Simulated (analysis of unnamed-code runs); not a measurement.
# Levels of V_Cl(1) in a monolayer of YCl₃

A Cl vacancy (V_Cl(1)) in a single layer of YCl₃, cut from the C2/m crystal, in a cell of 32 atoms before the defect (PBE). Dots mark filled levels, one electron each. The number in brackets tells inequivalent sites apart, in the order of the run's input.

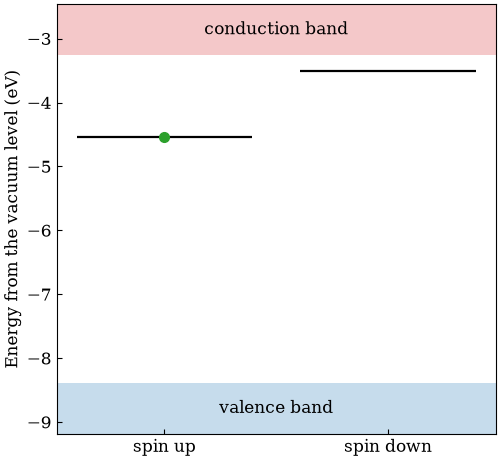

The host's gap runs from 8.39 to 3.26 eV below the vacuum, so it is 5.13 eV wide. PBE makes the gap too small as a rule. More than 0.15 eV from its edges the defect has one filled level, 3.85 eV (spin up) above the valence edge, and one empty one, 4.88 eV (spin down) above the valence edge. With a total moment of 1 μB the two spins have different levels. The neutral defect costs 4.19 eV under Cl-rich and 1.05 eV under Y-rich conditions. Only a total moment of 1 μB was run, so a state with another moment may lie lower. One more level (one empty) lies closer to the band edges and is left out, since in such a cell it can't be told from the host's. The layer was cut from the bulk crystal; whether it can stand alone isn't tested. These are one-particle levels of the neutral defect at the zone centre; they show where charge could go, not at which Fermi level the charge changes.

Unless a measurement is named, the values are calculated.

Measured cost of this study's runs, whether or not they are used above (cutoff 420 eV), all on 4 threads of Arm Neoverse V1, shared host:

| run | level | formula | atoms | charge | k-mesh | wall time |
| --- | --- | --- | --- | --- | --- | --- |
| cell relaxation | PBE | YCl3 | 8 | 0 | 6×6×1 | 52 s |
| SCF | PBE | YCl3 | 32 | 0 | 1×1×1 | 6.3 s |
| relaxation of atoms | PBE | YCl3 | 32 | 0 | 1×1×1 | 27 s |
| SCF and bands | PBE | YCl3 | 8 | 0 | 2×2×1 | 28 s |
| relaxation of atoms | PBE, spin-polarised | Y8Cl23 | 31 | 0 | 1×1×1 | 87 s |
| relaxation of atoms | PBE | Y8Cl23 | 31 | +1 | 1×1×1 | 72 s |
| SCF and DOS | PBE, spin-polarised | Y8Cl23 | 31 | 0 | 1×1×1 | 93 s |
| SCF | PBE | Y8Cl23 | 31 | +1 | 1×1×1 | 30 s |
